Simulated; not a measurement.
# O₂ (triplet): correlated methods under varied settings at distance O1–O2 = 1.421 Å

Aim: run O₂ (triplet) at one geometry under a spread of methods and options, and see what each costs and gives.

Method: the settings change from run to run; program: unnamed code, Gaussian basis.

24 further runs of the same task are left out: 4 for a known fault of the program, 18 that didn't finish, 2 set aside as unsound or not needed.

## Step 1: The system

The geometry derives from a PBE0/def2-TZVP stationary point (not a proven minimum). One bond is set to the value named and the two fragments are kept rigid.

2 atoms, charge 0, spin multiplicity 3.

Atoms are counted from 1 here; the program's logs count them from 0.

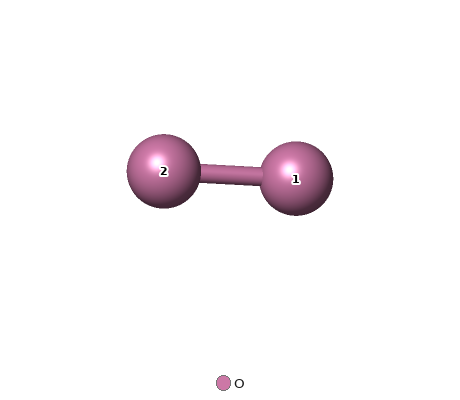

The structure; oxygen pink; atoms are numbered from 1 in the order of the file.

## Step 2: NEVPT4(SD)(2,5)/6-31G

Input file in.yaml:

```yaml
crystal:
  periodic: [false, false, false]
  atoms:
    - {symbol: O, position_ang: [0.000000, 0.000000, 0.000000]}
    - {symbol: O, position_ang: [0.000000, 0.000000, 1.421000]}
basis:
  gaussian: {orbitals: 6-31G}
magnetization: {spin_polarized: false, initial_magnetization: 2}
correlation: {method: fic_nevpt4_sd, electrons: outside_noble_gas, active_space: {window: {electrons: 2, orbitals: 5}}}
```

On the command line:

```sh
dft run in.yaml --threads 1 --pin off --events-out ev --progress --plain --max-ram 2393MiB
```

The program printed:

```text
Functional definition: HF
  name "HF"
  cite "Fock, Z. Phys. 61, 126 (1930) doi:10.1007/BF01340294"
  parent pbe
  exchange = exact_x
  correlation = 0
153 factors; integrals over basis functions are off by at most 9.9e-5 eV
mean field evaluation 1: about -4066.9794 eV, gradient 1.0e1 eV
mean field evaluation 2: about -4066.9912 eV, gradient 1.0e1 eV
mean field evaluation 4: about -4067.3368 eV, gradient 4.4e-1 eV
mean field evaluation 8: about -4067.3380 eV, gradient 8.9e-4 eV
mean field evaluation 16: about -4067.7099 eV, gradient 2.3e0 eV
mean field evaluation 32: about -4067.4475 eV, gradient 4.1e-2 eV
mean field evaluation 64: about -4066.9756 eV, gradient 3.2e-3 eV
mean field -4068.43109499 eV, -149.5120850591 hartree, gradient 3.0e-6 eV, S^2 2.000000; 7 other end points of the search recorded, 0 dependent functions left out
reference -4067.33803730 eV, -149.4719159301 hartree; 9, 7 occupied and 9, 11 virtual orbitals, 153 factors
state -4068.44626620 eV, -149.5126425910 hartree
state -4068.44626620 eV, -149.5126425910 hartree; corrected -4074.48668494 eV, -149.7346238854 hartree
WARN: 1 active orbitals are nearly empty or full. The corrections depend on them more than the energy does, and are more stable in an active space without them
Total energy: -4074.48668494 eV, -149.7346238854 hartree
```

It took 0.9 s on 1 thread of Arm Neoverse V1, shared host.

From the report: 17 determinants; active occupations 1.00, 1.00, 0.00, 0.00, 0.00. The report marks this result as in doubt.

## Step 3: NEVPT4(SD)(4,4)/cc-pVDZ

Input file in.yaml:

```yaml
crystal:
  periodic: [false, false, false]
  atoms:
    - {symbol: O, position_ang: [0.000000, 0.000000, 0.000000]}
    - {symbol: O, position_ang: [0.000000, 0.000000, 1.421000]}
basis:
  gaussian: {orbitals: cc-pVDZ}
magnetization: {spin_polarized: false, initial_magnetization: 2}
correlation: {method: fic_nevpt4_sd, electrons: outside_noble_gas, active_space: {window: {electrons: 4, orbitals: 4}}}
scf: {lower_state_search: off}
```

Same command.

The program printed:

```text
Functional definition: HF
  name "HF"
  cite "Fock, Z. Phys. 61, 126 (1930) doi:10.1007/BF01340294"
  parent pbe
  exchange = exact_x
  correlation = 0
these checks for a lower state are left out or cut short: stability, starts, cluster_reference, orbital_swaps, neighbouring_geometries, increment
261 factors; integrals over basis functions are off by at most 4.8e-4 eV
mean field evaluation 1: about -4068.3581 eV, gradient 1.4e1 eV
mean field evaluation 2: about -4068.3613 eV, gradient 1.4e1 eV
mean field evaluation 4: about -4068.7811 eV, gradient 4.2e-1 eV
mean field evaluation 8: about -4068.7819 eV, gradient 5.8e-5 eV
mean field evaluation 16: about -4068.7819 eV, gradient 2.7e-6 eV
mean field -4068.78188118 eV, -149.5249762138 hartree, gradient 9.6e-7 eV, S^2 2.000000; 0 other end points of the search recorded, 0 dependent functions left out
reference -4068.78188118 eV, -149.5249762138 hartree; 9, 7 occupied and 19, 21 virtual orbitals, 261 factors
state -4071.12216866 eV, -149.6109801926 hartree
state -4071.12216866 eV, -149.6109801926 hartree; corrected -4079.37618521 eV, -149.9143097061 hartree
Total energy: -4079.37618521 eV, -149.9143097061 hartree
Checks for a lower state left out: stability, starts, cluster_reference, orbital_swaps, neighbouring_geometries, increment
```

It took 0.51 s on 1 thread of Arm Neoverse V1, shared host.

From the report: 20 determinants; active occupations 1.92, 1.00, 1.00, 0.08.

## Step 4: BCCD/def2-SVPD

Input file in.yaml:

```yaml
crystal:
  periodic: [false, false, false]
  atoms:
    - {symbol: O, position_ang: [0.000000, 0.000000, 0.000000]}
    - {symbol: O, position_ang: [0.000000, 0.000000, 1.421000]}
basis:
  gaussian: {orbitals: def2-SVPD, point_charges: [{charge: -0.50, position_ang: [4.943, -0.247, -0.021]}]}
magnetization: {spin_polarized: false, initial_magnetization: 2}
hamiltonian: {xc: {name: PBE}}
correlation: {method: bccd, electrons: outside_noble_gas}
scf: {omitted_lower_state_checks: [cluster_reference]}
```

Launched as before.

The program printed:

```text
Functional definition: PBE
  name "PBE"
  cite "Perdew, Burke & Ernzerhof, Phys. Rev. Lett. 77, 3865 (1996) doi:10.1103/PhysRevLett.77.3865"
  parent pbe
  parameter kappa = 0.804
  parameter beta = 0.06672455060314922
  exchange = pbe_x(kappa = kappa, mu = beta*pi^2/3)
  correlation = pbe_c(beta = beta)
these checks for a lower state are left out or cut short: cluster_reference
447 factors; integrals over basis functions are off by at most 3.5e-4 eV
mean field evaluation 1: about -4082.4215 eV, gradient 1.3e1 eV
mean field evaluation 2: about -4082.4171 eV, gradient 1.4e1 eV
mean field evaluation 4: about -4081.4433 eV, gradient 2.4e1 eV
mean field evaluation 8: about -4082.7722 eV, gradient 1.7e-2 eV
mean field evaluation 16: about -4082.7722 eV, gradient 1.2e-6 eV
mean field -4082.77223027 eV, -150.0391120600 hartree, gradient 1.2e-6 eV, S^2 2.000000; 0 other end points of the search recorded, 0 dependent functions left out
2 core orbitals not correlated: weight in the atoms' cores, before any rotation towards them, 1.000 or more for the frozen orbitals, at most 0.000 for the correlated occupied ones
reference -4064.76132472 eV, -149.3772234892 hartree; 7, 5 occupied and 37, 39 virtual orbitals, 447 factors
second order -12.85096896 eV of doubles, -0.72960470 eV of singles
cycle   1  -11.20165651 eV  change     1.4e0 eV  update   1.1e-1
cycle   2  -11.75055224 eV  change   -5.5e-1 eV  update   3.7e-2
cycle   3  -11.82674765 eV  change   -7.6e-2 eV  update   1.0e-2
cycle   4  -11.83671390 eV  change   -1.0e-2 eV  update   3.9e-3
cycle   5  -11.83764566 eV  change   -9.3e-4 eV  update   1.9e-3
cycle   6  -11.83688510 eV  change    7.6e-4 eV  update   8.3e-4
cycle   7  -11.83674145 eV  change    1.4e-4 eV  update   2.8e-4
cycle   8  -11.83710990 eV  change   -3.7e-4 eV  update   8.6e-5
cycle   9  -11.83704132 eV  change    6.9e-5 eV  update   2.6e-5
cycle  10  -11.83703446 eV  change    6.9e-6 eV  update   9.7e-6
WARN: these amplitudes may be one of several solutions (largest doubles amplitude 0.12, level shift 2.55 eV)
Total energy: -4076.59835918 eV, -149.8122264821 hartree
Checks for a lower state left out: cluster_reference
```

It took 1.5 s on 1 thread of Arm Neoverse V1, shared host.

From the report: correlation -11.8370 eV; largest double amplitude 0.12. The report flags that the cluster equations may have other roots.

## Step 5: CCSD on ROHF/6-31++G**

Input file in.yaml:

```yaml
crystal:
  periodic: [false, false, false]
  atoms:
    - {symbol: O, position_ang: [0.000000, 0.000000, 0.000000]}
    - {symbol: O, position_ang: [0.000000, 0.000000, 1.421000]}
basis:
  gaussian: {orbitals: "6-31++G**"}
magnetization: {spin_polarized: false, initial_magnetization: 2}
correlation: {method: ccsd, electrons: outside_noble_gas}
```

The command is unchanged.

The program printed:

```text
Functional definition: HF
  name "HF"
  cite "Fock, Z. Phys. 61, 126 (1930) doi:10.1007/BF01340294"
  parent pbe
  exchange = exact_x
  correlation = 0
334 factors; integrals over basis functions are off by at most 7.0e-4 eV
mean field evaluation 1: about -4068.0728 eV, gradient 1.3e1 eV
mean field evaluation 2: about -4068.0774 eV, gradient 1.3e1 eV
mean field evaluation 4: about -4068.5536 eV, gradient 5.7e-1 eV
mean field evaluation 8: about -4068.5556 eV, gradient 1.7e-4 eV
mean field evaluation 16: about -4068.5556 eV, gradient 1.0e-5 eV
mean field evaluation 32: about -4069.5759 eV, gradient 6.6e-6 eV
mean field evaluation 64: about -4068.0902 eV, gradient 1.2e-3 eV
mean field evaluation 96: about -4069.5759 eV, gradient 6.8e-3 eV
mean field evaluation 128: about -4068.0889 eV, gradient 3.7e-1 eV
mean field -4069.57587808 eV, -149.5541550618 hartree, gradient 6.6e-6 eV, S^2 2.000000; 8 other end points of the search recorded, 0 dependent functions left out
mean field evaluation 160: about -4069.1701 eV, gradient 3.8e0 eV
determinant -4069.57587808 eV, -149.5541550618 hartree, with singles and doubles -4079.56516828 eV, -149.9212547058 hartree
determinant -4068.55557652 eV, -149.5166596710 hartree, with singles and doubles -4079.56218174 eV, -149.9211449525 hartree
determinant -4068.09015496 eV, -149.4995557443 hartree, with singles and doubles -4076.44618767 eV, -149.8066342826 hartree
determinant -4069.57587808 eV, -149.5541550618 hartree, with singles and doubles -4079.60897483 eV, -149.9228645667 hartree
determinant -4069.57587808 eV, -149.5541550618 hartree, with singles and doubles -4079.63685300 eV, -149.9238890706 hartree
determinant -4068.55557652 eV, -149.5166596710 hartree, with singles and doubles -4079.56227905 eV, -149.9211485285 hartree
mean field evaluation 192: about -4068.5481 eV, gradient 7.2e-2 eV
2 core orbitals not correlated: weight in the atoms' cores, before any rotation towards them, 1.000 or more for the frozen orbitals, at most 0.000 for the correlated occupied ones
reference -4068.55557652 eV, -149.5166596710 hartree; 7, 5 occupied and 29, 31 virtual orbitals, 334 factors
second order -11.81987073 eV of doubles, -0.40822827 eV of singles
cycle   1  -10.37442688 eV  change     1.1e0 eV  update   1.0e-1
cycle   2  -10.90287075 eV  change   -5.3e-1 eV  update   3.5e-2
cycle   3  -10.99692853 eV  change   -9.4e-2 eV  update   1.2e-2
cycle   4  -11.00738284 eV  change   -1.0e-2 eV  update   3.7e-3
cycle   5  -11.00660493 eV  change    7.8e-4 eV  update   1.2e-3
cycle   6  -11.00627680 eV  change    3.3e-4 eV  update   4.5e-4
cycle   7  -11.00679490 eV  change   -5.2e-4 eV  update   1.4e-4
cycle   8  -11.00670776 eV  change    8.7e-5 eV  update   4.3e-5
cycle   9  -11.00668542 eV  change    2.2e-5 eV  update   1.5e-5
cycle  10  -11.00670253 eV  change   -1.7e-5 eV  update   4.4e-6
cycle  11  -11.00670127 eV  change    1.3e-6 eV  update   1.4e-6
WARN: these amplitudes may be one of several solutions (largest doubles amplitude 0.13, level shift 2.40 eV)
Total energy: -4079.56227778 eV, -149.9211484819 hartree
```

It took 2.2 s on 1 thread of Arm Neoverse V1, shared host.

From the report: correlation -11.0067 eV; T1 0.020; largest double amplitude 0.13. The report flags that the cluster equations may have other roots.

## Step 6: BCCD(T) on ROHF/def2-mTZVP

Input file in.yaml:

```yaml
crystal:
  periodic: [false, false, false]
  atoms:
    - {symbol: O, position_ang: [0.000000, 0.000000, 0.000000]}
    - {symbol: O, position_ang: [0.000000, 0.000000, 1.421000]}
basis:
  gaussian: {orbitals: def2-mTZVP}
magnetization: {spin_polarized: false, initial_magnetization: 2}
correlation: {method: bccd_t, electrons: valence}
accuracy: high
scf: {lower_state_search: full}
```

Launched as before.

The program printed:

```text
Functional definition: HF
  name "HF"
  cite "Fock, Z. Phys. 61, 126 (1930) doi:10.1007/BF01340294"
  parent pbe
  exchange = exact_x
  correlation = 0
781 factors; integrals over basis functions are off by at most 3.8e-9 eV
mean field evaluation 1: about -4069.5729 eV, gradient 1.4e1 eV
mean field evaluation 2: about -4069.5745 eV, gradient 1.4e1 eV
mean field evaluation 4: about -4070.0576 eV, gradient 6.4e-1 eV
mean field evaluation 8: about -4070.0593 eV, gradient 1.7e-4 eV
mean field evaluation 16: about -4070.0593 eV, gradient 1.3e-5 eV
mean field evaluation 32: about -4070.1153 eV, gradient 9.3e-1 eV
mean field evaluation 64: about -4070.0593 eV, gradient 1.4e-7 eV
mean field evaluation 96: about -4069.6310 eV, gradient 4.4e-5 eV
mean field evaluation 128: about -4071.1013 eV, gradient 2.4e-8 eV
mean field evaluation 160: about -4061.7781 eV, gradient 3.0e0 eV
mean field evaluation 192: about -4066.5618 eV, gradient 2.6e1 eV
mean field evaluation 224: about -4071.1012 eV, gradient 1.4e-1 eV
mean field evaluation 256: about -4070.0574 eV, gradient 3.6e-2 eV
mean field -4071.10129923 eV, -149.6102132552 hartree, gradient 3.0e-8 eV, S^2 2.000000; 14 other end points of the search recorded, 0 dependent functions left out
mean field evaluation 288: about -4070.0254 eV, gradient 1.2e1 eV
determinant -4071.10129923 eV, -149.6102132552 hartree, with singles and doubles -4081.79334761 eV, -150.0031387856 hartree
determinant -4070.05928757 eV, -149.5719200329 hartree, with singles and doubles -4081.78285338 eV, -150.0027531298 hartree
determinant -4069.63102882 eV, -149.5561818143 hartree, with singles and doubles -4078.73691856 eV, -149.8908170898 hartree
determinant -4071.10129923 eV, -149.6102132552 hartree, with singles and doubles -4081.83414144 eV, -150.0046379314 hartree
determinant -4070.05928757 eV, -149.5719200329 hartree, with singles and doubles -4081.78229810 eV, -150.0027327239 hartree
determinant -4071.10129923 eV, -149.6102132552 hartree, with singles and doubles -4081.85205444 eV, -150.0052962218 hartree
determinant -4070.05928757 eV, -149.5719200329 hartree, with singles and doubles -4081.78225576 eV, -150.0027311677 hartree
mean field evaluation 320: about -4070.0593 eV, gradient 3.7e-2 eV
2 core orbitals not correlated: weight in the atoms' cores, before any rotation towards them, 1.000 or more for the frozen orbitals, at most 0.000 for the correlated occupied ones
reference -4070.05928757 eV, -149.5719200329 hartree; 7, 5 occupied and 39, 41 virtual orbitals, 781 factors
second order -12.62159575 eV of doubles, -0.41218435 eV of singles
cycle   1  -11.71690029 eV  change    6.1e-3 eV  update   3.4e-3
cycle   2  -11.72138010 eV  change   -4.5e-3 eV  update   1.4e-3
cycle   3  -11.71829119 eV  change    3.1e-3 eV  update   6.3e-4
cycle   4  -11.71915643 eV  change   -8.7e-4 eV  update   1.8e-4
cycle   5  -11.71892142 eV  change    2.4e-4 eV  update   7.2e-5
cycle   6  -11.71892834 eV  change   -6.9e-6 eV  update   3.0e-5
cycle   7  -11.71889854 eV  change    3.0e-5 eV  update   8.4e-6
cycle   8  -11.71889915 eV  change   -6.2e-7 eV  update   2.4e-6
cycle   9  -11.71889910 eV  change    5.7e-8 eV  update   8.5e-7
cycle  10  -11.71889932 eV  change   -2.3e-7 eV  update   2.6e-7
cycle  11  -11.71889913 eV  change    2.0e-7 eV  update   8.8e-8
cycle  12  -11.71889907 eV  change    5.9e-8 eV  update   4.6e-8
cycle  13  -11.71889909 eV  change   -2.5e-8 eV  update   2.9e-8
cycle  14  -11.71889890 eV  change    1.9e-7 eV  update   1.1e-7
cycle  15  -11.71889898 eV  change   -7.8e-8 eV  update   4.9e-8
cycle  16  -11.71889893 eV  change    5.1e-8 eV  update   1.6e-8
cycle  17  -11.71889894 eV  change   -1.4e-8 eV  update   5.9e-9
cycle  18  -11.71889893 eV  change    7.0e-9 eV  update   2.5e-9
cycle  19  -11.71889894 eV  change   -2.8e-9 eV  update  9.7e-10
cycle  20  -11.71889894 eV  change   5.8e-10 eV  update  3.3e-10
perturbative correction -0.64481051 eV, -0.0236963492 hartree
WARN: these amplitudes may be one of several solutions (largest doubles amplitude 0.12, level shift 2.78 eV)
Total energy: -4082.42299702 eV, -150.0262779747 hartree
```

Wall time 9 s (1 thread of Arm Neoverse V1, shared host).

From the report: correlation -12.3637 eV; largest double amplitude 0.12. The report flags that the cluster equations may have other roots.

## Step 7: CCSD on ROHF/STO-3G

Input file in.yaml:

```yaml
crystal:
  periodic: [false, false, false]
  atoms:
    - {symbol: O, position_ang: [0.000000, 0.000000, 0.000000]}
    - {symbol: O, position_ang: [0.000000, 0.000000, 1.421000]}
basis:
  gaussian: {orbitals: STO-3G}
magnetization: {spin_polarized: false, initial_magnetization: 2}
correlation: {method: ccsd, electrons: outside_noble_gas, diis_vectors: 2}
accuracy: high
output: {forces: true}
```

Same command.

The program printed:

```text
Functional definition: HF
  name "HF"
  cite "Fock, Z. Phys. 61, 126 (1930) doi:10.1007/BF01340294"
  parent pbe
  exchange = exact_x
  correlation = 0
149 factors; integrals over basis functions are off by at most 4.3e-8 eV
mean field evaluation 1: about -4015.3471 eV, gradient 3.7e0 eV
mean field evaluation 2: about -4015.4123 eV, gradient 3.9e0 eV
mean field evaluation 4: about -4015.4538 eV, gradient 1.0e-1 eV
mean field evaluation 8: about -4015.4538 eV, gradient 6.0e-3 eV
mean field evaluation 16: about -4015.4538 eV, gradient 1.7e-7 eV
mean field evaluation 32: about -4016.9543 eV, gradient 1.7e-4 eV
mean field evaluation 64: about -4015.6841 eV, gradient 6.4e-2 eV
mean field evaluation 96: about -4015.6841 eV, gradient 5.2e-2 eV
mean field evaluation 128: about -4015.5864 eV, gradient 2.6e-1 eV
mean field -4016.95432436 eV, -147.6203486307 hartree, gradient 2.0e-8 eV, S^2 2.000000; 10 other end points of the search recorded, 0 dependent functions left out
mean field evaluation 160: about -4016.9869 eV, gradient 1.1e-2 eV
determinant -4016.95432436 eV, -147.6203486307 hartree, with singles and doubles -4020.01577652 eV, -147.7328549225 hartree
determinant -4015.68410717 eV, -147.5736690100 hartree, with singles and doubles -4017.16187495 eV, -147.6279759744 hartree
determinant -4015.45376428 eV, -147.5652040648 hartree, with singles and doubles -4019.95344460 eV, -147.7305642666 hartree
determinant -4016.95432436 eV, -147.6203486307 hartree, with singles and doubles -4020.08101559 eV, -147.7352524143 hartree
determinant -4015.45376428 eV, -147.5652040648 hartree, with singles and doubles -4019.95346946 eV, -147.7305651805 hartree
2 core orbitals not correlated: weight in the atoms' cores, before any rotation towards them, 1.000 or more for the frozen orbitals, at most 0.000 for the correlated occupied ones
reference -4015.45376428 eV, -147.5652040648 hartree; 7, 5 occupied and 1, 3 virtual orbitals, 149 factors
second order -4.57697760 eV of doubles, -0.01802795 eV of singles
cycle   1  -4.16059658 eV  change   -7.9e-1 eV  update   6.6e-2
cycle   2  -4.42182143 eV  change   -2.6e-1 eV  update   2.6e-2
cycle   3  -4.46512533 eV  change   -4.3e-2 eV  update   1.3e-2
cycle   4  -4.48503601 eV  change   -2.0e-2 eV  update   6.1e-3
cycle   5  -4.49854014 eV  change   -1.4e-2 eV  update   3.2e-3
cycle   6  -4.49899786 eV  change   -4.6e-4 eV  update   7.5e-4
cycle   7  -4.49898148 eV  change    1.6e-5 eV  update   4.3e-4
cycle   8  -4.49909457 eV  change   -1.1e-4 eV  update   1.8e-4
cycle   9  -4.49928920 eV  change   -1.9e-4 eV  update   1.1e-4
cycle  10  -4.49949563 eV  change   -2.1e-4 eV  update   7.1e-5
cycle  11  -4.49958109 eV  change   -8.5e-5 eV  update   4.1e-5
cycle  12  -4.49966523 eV  change   -8.4e-5 eV  update   2.6e-5
cycle  13  -4.49968443 eV  change   -1.9e-5 eV  update   9.7e-6
cycle  14  -4.49969038 eV  change   -6.0e-6 eV  update   5.6e-6
cycle  15  -4.49968864 eV  change    1.7e-6 eV  update   3.1e-6
cycle  16  -4.49968805 eV  change    6.0e-7 eV  update   1.8e-6
cycle  17  -4.49968990 eV  change   -1.9e-6 eV  update   1.2e-6
cycle  18  -4.49969263 eV  change   -2.7e-6 eV  update   7.9e-7
cycle  19  -4.49969460 eV  change   -2.0e-6 eV  update   4.4e-7
cycle  20  -4.49969493 eV  change   -3.2e-7 eV  update   1.5e-7
cycle  21  -4.49969501 eV  change   -8.9e-8 eV  update   9.8e-8
cycle  22  -4.49969480 eV  change    2.2e-7 eV  update   5.3e-8
cycle  23  -4.49969492 eV  change   -1.2e-7 eV  update   4.1e-8
cycle  24  -4.49969486 eV  change    6.0e-8 eV  update   1.8e-8
cycle  25  -4.49969572 eV  change   -8.6e-7 eV  update   1.2e-7
cycle  26  -4.49969608 eV  change   -3.6e-7 eV  update   8.0e-8
cycle  27  -4.49969624 eV  change   -1.6e-7 eV  update   4.6e-8
cycle  28  -4.49969627 eV  change   -3.2e-8 eV  update   1.7e-8
cycle  29  -4.49969631 eV  change   -4.0e-8 eV  update   1.0e-8
cycle  30  -4.49969632 eV  change   -1.1e-8 eV  update   3.4e-9
cycle  31  -4.49969632 eV  change   -1.5e-9 eV  update   1.6e-9
cycle  32  -4.49969632 eV  change  -2.2e-12 eV  update  8.7e-10
cycle  33  -4.49969632 eV  change  -9.7e-10 eV  update  6.1e-10
cycle  34  -4.49969633 eV  change   -1.4e-9 eV  update  3.9e-10
cycle  35  -4.49969633 eV  change  -8.3e-10 eV  update  2.3e-10
WARN: these amplitudes may be one of several solutions (largest doubles amplitude 0.25, level shift 7.43 eV)
the calculation of the forces begins
Total energy: -4019.95346060 eV, -147.7305648548 hartree
Atom 0 at     0.000000     0.000000     0.000000 Å, force    -0.000000    -0.000000     7.547310 eV/Å
Atom 1 at     0.000000     0.000000     1.421000 Å, force     0.000000     0.000000    -7.547310 eV/Å
Dipole moment:    -0.000000     0.000000    -0.000000 e Å
```

Wall time 0.36 s (1 thread of Arm Neoverse V1, shared host).

From the report: correlation -4.4997 eV; T1 0.009; largest double amplitude 0.25. The report flags that the cluster equations may have other roots.

(Part 1 of 2 ends here.)
